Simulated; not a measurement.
# The valence band of GdTiSi as photoemission sees it, part 2 of 5

Aim: the valence spectrum of GdTiSi from He I to hard X-rays, and which orbitals make each feature.

DFT, PBEsol, plane-wave PAW, default files, scalar-relativistic (the session's first sound run).

So far: The starting structure; The base run.

### Step 2. The base run (continued)

The intensity has structure finer than the step of the table below, so its rows give means over 2.5 eV, whole bins alone (the curve runs from -23.6 to 1.38 eV). Peaks (eV: height): Ti L-alpha -0.42: 99.8; Si K-beta -1.62: 99.9; Si K-beta, E along x -1.52: 102; Si K-beta, E along y -1.52: 102; Si K-beta, E along z -1.82: 102.

Shapes are the site's partial DOS without matrix elements, which overweights lines from ligand s bands. The intensity by emission energy less the core level's binding energy, zero at the Fermi level; means over each step; values in % of the unpolarised maximum:

```
emission energy less the core level's binding energy (eV)  Ti L-alpha  Si K-beta  Si K-beta, E along x  Si K-beta, E along y  Si K-beta, E along z  Si L2,3
                                                    -20.0       0.141       1.16                  1.32                  1.32                 0.827    0.532
                                                    -17.5      0.0779      0.448                 0.499                 0.499                 0.344    0.259
                                                    -15.0      0.0776      0.266                 0.275                 0.275                 0.249    0.305
                                                    -12.5       0.122      0.334                 0.332                 0.332                 0.336    0.648
                                                    -10.0       0.294      0.605                 0.596                 0.596                 0.621     3.22
                                                     -7.5        2.67       1.90                  1.88                  1.88                  1.93     56.5
                                                     -5.0        2.53       9.67                  9.18                  9.18                  10.6     8.07
                                                     -2.5        27.6       69.1                  67.2                  67.2                  72.8     4.97
                                                      0.0        49.6       29.8                  30.0                  30.0                  28.9     1.87
```

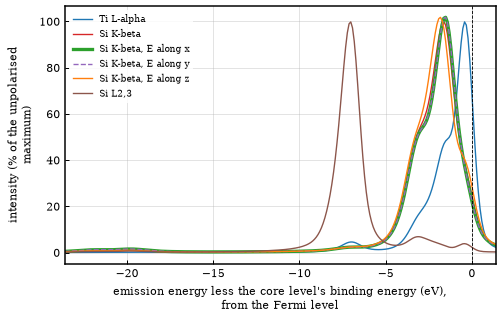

Intensity, plotted against emission energy less the core level's binding energy.

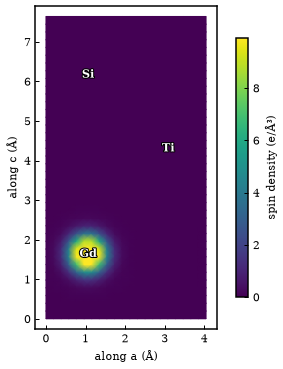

Spin density in the ac plane at fractional y = 0.000, with atoms of Gd and Ti and Si within 0.2 Å of it. The map starts off the cell's origin, so that atoms lie inside it.

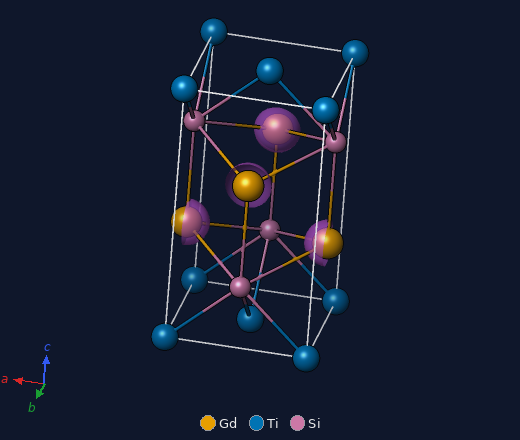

Surface of spin density = 1.5 e/Å³, which holds about 70 % of the integral of its size.

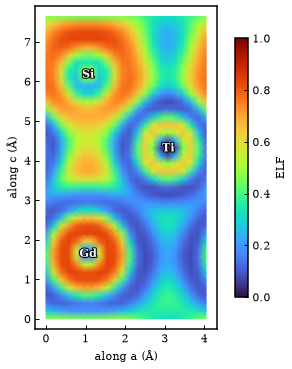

ELF in the ac plane at fractional y = 0.000, with atoms of Gd and Ti and Si within 0.2 Å of it. It is the smooth field of the valence electrons, not physical close to the nuclei. The map starts off the cell's origin, so that atoms lie inside it.

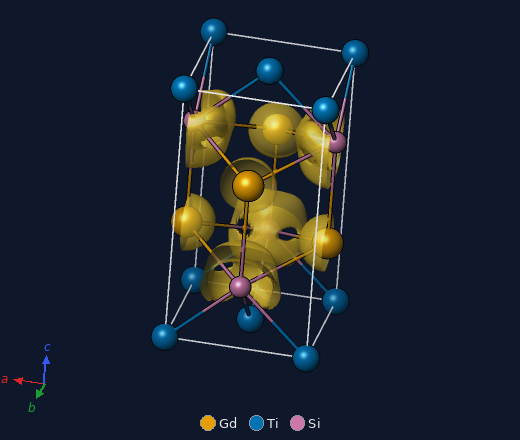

Surface of ELF = 0.76.

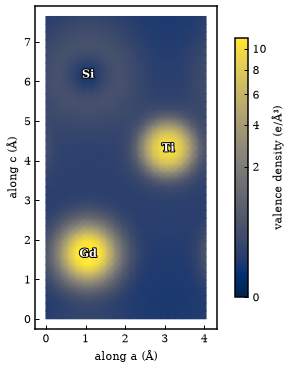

Valence density in the ac plane at fractional y = 0.000, with atoms of Gd and Ti and Si within 0.2 Å of it. It is the smooth field of the valence electrons, not physical close to the nuclei. The map starts off the cell's origin, so that atoms lie inside it. The colour scale is stretched toward low values.

Recipe: projected DOS times atomic cross section and asymmetry factor (linear light, 10° from the polarisation), occupied states only, Fermi edge at 20 K, a Lorentzian width of 0.1 eV growing by 0.08 eV per eV of binding energy, and a resolution of 0.15 eV. Curves are cut 10 eV under the photon energy, above any shell that the free atom's threshold puts out of reach, or at the lower edge of the window: 11.2 eV at 21.2 eV, 23.6 eV at 150 eV, 23.6 eV at 1486.7 eV and 23.6 eV at 9251.7 eV. A star in tables and legends marks shells that hold the states left over by the projection (0.7 % of the filled ones), a stand-in for orbitals that the files don't project on. Matrix elements of the solid and inelastic losses aren't modelled, nor non-dipole terms, which matter above 3 keV.

Share of each shell in the spectrum's area (%), by photon energy:

```
shell  21.2 eV  150 eV  1486.7 eV  9251.7 eV
Gd 5p      0.0     2.4       37.5       89.1
Gd 5d     54.0     0.1        5.3        2.8
Gd 4f      6.1    79.2       52.3        3.0
Ti 3d     33.9    12.7        0.6        0.0
Si 3s      1.9     1.9        2.6        2.7
Si 3p      3.1     3.3        0.7        0.1
```

At the Fermi level the DOS is 4.63 states/eV a cell, and on the broadened curves Ti 3d holds 52 % of the total there.

### Step 3. With spin–orbit coupling

This step: DFT, PBEsol, plane-wave PAW, default files, with spin-orbit coupling.

Spin–orbit coupling splits and shifts levels of heavy atoms, so the bands are solved again with spinors.

The input, input.yaml:

```yaml
crystal:
  lattice:
    - [4.046, 0.0, 0.0]
    - [0.0, 4.046, 0.0]
    - [0.0, 0.0, 7.64]
  atoms:
    - { symbol: Gd, position: [0.0, 0.5, 0.349], spin: 7.0, spin_axis: [0, 0, 1] }
    - { symbol: Gd, position: [0.5, 0.0, 0.651], spin: 7.0, spin_axis: [0, 0, 1] }
    - { symbol: Ti, position: [0.5, 0.5, 0.0], spin: 1.0, spin_axis: [0, 0, 1] }
    - { symbol: Ti, position: [0.0, 0.0, 0.0], spin: 1.0, spin_axis: [0, 0, 1] }
    - { symbol: Si, position: [0.0, 0.5, 0.756] }
    - { symbol: Si, position: [0.5, 0.0, 0.244] }
magnetization:
  noncollinear: true
  spin_orbit: true
kpoints:
  mp_grid: { grid: [8, 8, 6] }
  band_path:
    path:
      - [[0.0, 0.0, 0.0], [0.0, 0.5, 0.0], [0.5, 0.5, 0.0], [0.0, 0.0, 0.0], [0.0, 0.0, 0.5], [0.0, 0.5, 0.5], [0.5, 0.5, 0.5], [0.0, 0.0, 0.5]]
      - [[0.0, 0.5, 0.0], [0.0, 0.5, 0.5]]
      - [[0.5, 0.5, 0.0], [0.5, 0.5, 0.5]]
    npoints: 10
scf:
  occupations: { method: fermi_dirac, width: 0.05 }
  n_extra_bands: 32
hamiltonian:
  xc: pbesol
  pseudopotentials: { kind: paw_fr }
output:
  forces: true
  stress: true
  dos:
    projected: true
    de: 0.05
    e_range: [-30, 12]
    nscf_kmesh: { grid: [14, 14, 8] }
    method: { smearing: { sigma: 0.08, scheme: gaussian } }
  fatbands: true
```

Run with:

```
> dft run input.yaml --threads 4 --pin off --max-ram 8192MiB --backend cpu --events-out ev --progress --plain --runs-dir out
```

Numbers of over 12 decimals in the logs are rounded to 6 here.

What it wrote:

```text
Warning: output.stress: scf.convergence.dr2_threshold = 1e-7 eV (the SCF's general default) is looser than the 6e-10 eV advised for a printed stress (1e-10 eV for each atom of the cell: 6). What an SCF threshold leaves in a stress goes as its square root, and in the free energy as the threshold itself, and one threshold admits the most on a small cell: [figures from the program's tests cut] Set scf.convergence.dr2_threshold to 6e-10 eV or tighter. The threshold is an SCF's pass mark: one that does not reach it within its budget of iterations ends unconverged, or closes short of it on a stop that the run arms, and scf.convergence.dr2_threshold's page says what that costs each kind of run
[...]
Crystal: 6 atoms, lattice volume = 125.068 Å³
Basis set: ecut = 420 eV, 2457 PW (Γ), exchange–correlation on 60×60×108 points (8 copies of the dense FFT grid, shifted against one another)
Bands: 100, of which v1, the nominal top of the filled ones, is band 68 counted from 1 (67 counted from 0)
Symmetry: 8 space group operations + 8 with time reversal
[...]
k-points: 60 of 384 (time reversal used)
Projection manifold: j_resolved (fully-relativistic pseudo-atomic orbitals)
[...]
Starting moments: Σ|m| = 16 μB on 4 of 6 sites
[...]
SCF iter   1: F=—  HF=-24667.506038 eV  |F-HF|=—  |Δ(HF+E_count)|=         —  Δρ=3.63e-1  dr2=1.43e1  dr2_m=3.78e1  ethr=3.10e-3  |M|=1.56e1 ∫|m|=1.58e1 μB  |m|>n=0.0e0 m-floor=0.0e0 τ_xc=0.0e0 mc-row=0.0e0  β_m=0.30  ⟨swp⟩=6.0  Hψ=29778  notcnv=0  defer=113
[...]
spin=Noncollinear: Kerker preconditioning applied to the charge; magnetization (m_x, m_y, m_z) channels mix plain (no charge-response kernel on spin).
SCF iter   2: F=—  HF=-24668.609579 eV  |F-HF|=—  |Δ(HF+E_count)|=    1.10e0  Δρ=2.74e-1  dr2=3.86e0  dr2_m=2.16e1  ethr=3.10e-3  |M|=1.57e1 ∫|m|=1.58e1 μB  |m|>n=0.0e0 m-floor=0.0e0 τ_xc=2.3e-3 mc-row=0.0e0  β_m=0.30  ⟨swp⟩=3.8  Hψ=13029  notcnv=0  defer=836
[...]
SCF iter   8: F=—  HF=-24670.657374 eV  |F-HF|=—  |Δ(HF+E_count)|=   5.60e-2  Δρ=3.93e-2  dr2=4.18e-4  dr2_m=4.43e-1  ethr=7.22e-7  |M|=1.57e1 ∫|m|=1.59e1 μB  |m|>n=0.0e0 m-floor=0.0e0 τ_xc=4.4e-3 mc-row=0.0e0  β_m=0.30  ⟨swp⟩=3.0  Hψ=11715  notcnv=0  defer=290
[...]
spin-set hold released at iteration 8 (site moments contracting): the magnetisation degrees of freedom join the quasi-Newton model from the next iteration; the mixer history was flushed
SCF iter   9: F=—  HF=-24670.687756 eV  |F-HF|=—  |Δ(HF+E_count)|=   3.04e-2  Δρ=2.85e-2  dr2=3.92e-4  dr2_m=2.33e-1  ethr=6.14e-7  |M|=1.57e1 ∫|m|=1.58e1 μB  |m|>n=0.0e0 m-floor=0.0e0 τ_xc=4.5e-3 mc-row=0.0e0  β_m=0.65  ⟨swp⟩=2.0  Hψ=10873  notcnv=0  defer=290
[...]
SCF iter  28: F=-24670.763127 eV  HF=-24670.763127 eV  |F-HF|=1.32e-8  |Δ(HF+E_count)|=   3.50e-8  Δρ=9.42e-6  dr2=6.21e-9  dr2_m=2.54e-8  ethr=1.47e-10  |M|=1.38e1 ∫|m|=1.59e1 μB  |m|>n=0.0e0 m-floor=0.0e0 τ_xc=4.7e-3 mc-row=0.0e0  ⟨swp⟩=12.8  Hψ=31049  notcnv=0
at 4 of the mixer's solves, the last at iteration 19, it left a direction of its history that read negative out of its fit and stepped the other way along it
SCF 1 converged in 28 iterations: F = -24670.763127 eV  dr2 = 6.21e-9
[...]
NSCF: frozen V_eff on 93 k-points
[...]
SCF converged after 28 iterations
Magnetization: |M| = 13.8463 μB,  M = (+0.0000, -0.0000, +13.8463) μB
Absolute magnetization: 15.9174 μB (∫|m|, with the PAW one-centre terms)
  site 0: m = (-0.0000, -0.0000, +7.0543) μB, |m| = 7.0543 μB  (R = 1.23 Å)
  site 1: m = (+0.0000, -0.0000, +7.0543) μB, |m| = 7.0543 μB  (R = 1.23 Å)
  site 2: m = (-0.0000, +0.0000, -0.3847) μB, |m| = 0.3847 μB  (R = 1.13 Å)
  site 3: m = (+0.0000, -0.0000, -0.3847) μB, |m| = 0.3847 μB  (R = 1.13 Å)
  site 4: m = (+0.0000, +0.0000, -0.0312) μB, |m| = 0.0312 μB  (R = 1.13 Å)
  site 5: m = (+0.0000, +0.0000, -0.0312) μB, |m| = 0.0312 μB  (R = 1.13 Å)
Free energy (F): -24670.763127 eV
[...]
Internal energy: -24670.724159 eV  (E = F + TS)
E sigma→0 (E₀):  -24670.743643 eV
Entropy (-TS):   -0.038968 eV (-6.495 meV/atom)
Fermi energy:    12.046502 eV
[...]
--- Forces (eV/Å), atoms counted from 1 ---
  atom   1  Gd     0.00000000    -0.00000000    -0.16327749
  atom   2  Gd    -0.00000000     0.00000000     0.16327749
  atom   3  Ti     0.00000000    -0.00000000     0.00000000
  atom   4  Ti     0.00000000     0.00000000     0.00000000
  atom   5  Si     0.00000000     0.00000000     0.68554973
  atom   6  Si     0.00000000    -0.00000000    -0.68554973
  max |Σ_I F_I| component: 1.11e-16 eV/Å
--- Stress (GPa, compression-positive) ---
       -3.673070       0.000000       0.000000
        0.000000      -3.673070       0.000000
        0.000000       0.000000      -3.510920
  P = ⅓ Tr σ = -3.6190 GPa (-36.190 kbar)
--- Band table (eV; the first three rows and the last of 60) ---
  k-point 0: bands = [... 64 lower, 11.9166, 11.9555, 12.0059, 12.0909, 12.1730, 12.2358, 12.6159, 12.7516, ... 28 higher]
  k-point 1: bands = [... 64 lower, 11.9325, 11.9489, 11.9853, 12.1150, 12.1697, 12.2057, 12.3904, 12.5743, ... 28 higher]
  k-point 2: bands = [... 64 lower, 11.8279, 11.8347, 11.9582, 11.9798, 12.0394, 12.0895, 12.2088, 12.3601, ... 28 higher]
  k-point 59: bands = [... 64 lower, 11.4906, 11.4906, 11.7237, 11.7237, 11.7248, 11.7248, 12.2242, 12.2242, ... 28 higher]
```

Elapsed: 7.9 min, on 4 threads of Arm Neoverse V2, shared host; peak memory 2.6 GiB; 31 min of CPU time.

This step gave:

```yaml
free_energy: -24670.7631 eV
energy_at_zero_smearing: -24670.7436 eV
smearing_term_ts: 0.03897 eV
magnetization: 13.85 μB
absolute_magnetization: 15.92 μB
symmetry_operations: 8
pressure: -3.619 GPa
dos_at_the_fermi_level: 4.764 states/eV/cell
```

Electronic bands along the path, in eV, zero at the Fermi level; # counts the bands kept:

```
    point    #33    #34    #35    #36    #37    #38    #39   #40
        Γ  -0.13  -0.09  -0.04   0.04   0.12   0.19   0.57  0.70
        X  -0.46  -0.46   0.23   0.23   0.32   0.32   0.45  0.45
        M  -0.38  -0.38  -0.28  -0.28  -0.27  -0.27   0.30  0.30
        Γ  -0.13  -0.09  -0.04   0.04   0.12   0.19   0.57  0.70
        Z  -0.28  -0.27  -0.18  -0.15  -0.07  -0.07  -0.04  0.32
        R  -0.26  -0.26   0.35   0.35   0.56   0.56   0.67  0.67
        A  -0.56  -0.56  -0.33  -0.33  -0.32  -0.32   0.18  0.18
        Z  -0.28  -0.27  -0.18  -0.15  -0.07  -0.07  -0.04  0.32
jump to X  -0.46  -0.46   0.23   0.23   0.32   0.32   0.45  0.45
        R  -0.26  -0.26   0.35   0.35   0.56   0.56   0.67  0.67
jump to M  -0.38  -0.38  -0.28  -0.28  -0.27  -0.27   0.30  0.30
        A  -0.56  -0.56  -0.33  -0.33  -0.32  -0.32   0.18  0.18
```

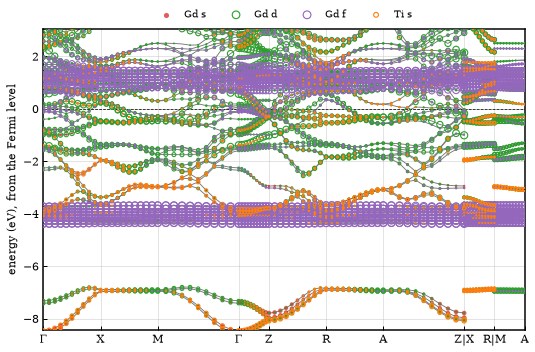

Electronic bands along the path; dots are coloured as in the legend, and their area grows with the weight.

Simulated valence spectra by photon energy, shown to 13 eV, since a deeper line would dwarf them at some energies; the 100 % can be that line's tail at the edge; this run's widths, added to any smearing of the DOS itself: Gaussian 0.3 eV, Lorentzian 0.2 eV plus 0.03 an eV of depth. Intensity against binding energy, zero at the Fermi level; values in % of the maximum within 13 eV:

```
binding energy (eV)  21.2 eV  40.8 eV  1486.7 eV  9251.7 eV
                  0     42.6     44.5       3.75       24.3
                  2     35.4     32.0       5.05       32.8
                  4     17.4     56.8       99.0       99.5
                  6     1.84     2.50       2.02       10.1
                  8     2.64     3.32       1.72       27.3
                 10    0.265    0.614      0.323       4.81
                 12        -    0.609      0.264       6.00
```

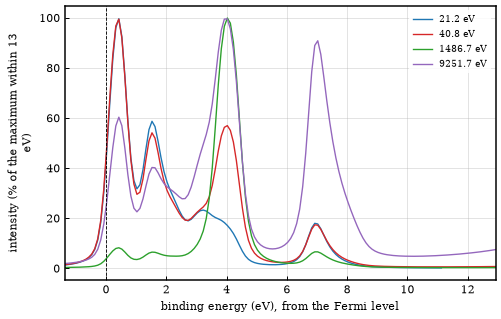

Intensity, plotted against binding energy.

Spectra as before, but with a recipe of its own (widths, and in some runs the light), which changes peak heights and what is resolved: Gaussian 0.3 eV, Lorentzian 0.2 eV plus 0.03 times the binding energy, linear light, analyser at 10°, Fermi edge at 300 K; some photon energies differ too.

The two runs compared:

```
                               quantity  this run  base run  difference
DOS at the Fermi level (states/eV/cell)    4.7638    4.6255       0.138
```

[end of part 2 of 5]

[Logs are printed without paths, hosts, clocks, repeated set-up lines and the standing remarks that a program may print on its own settings, such as how far it seeks lower states.]

[Hosts, paths, dates, database ids (printed as entryN), source tags and the programs' standing remarks are cut or masked in the printed files.]

[Maps of the electrostatic potential energy from the program leave out the sawtooth potential of an applied field or a dipole correction, so their vacuum need not be flat; work functions include it.]

[Peak lists hold at most the 14 tallest peaks of each spectrum; further lines can be left out.]
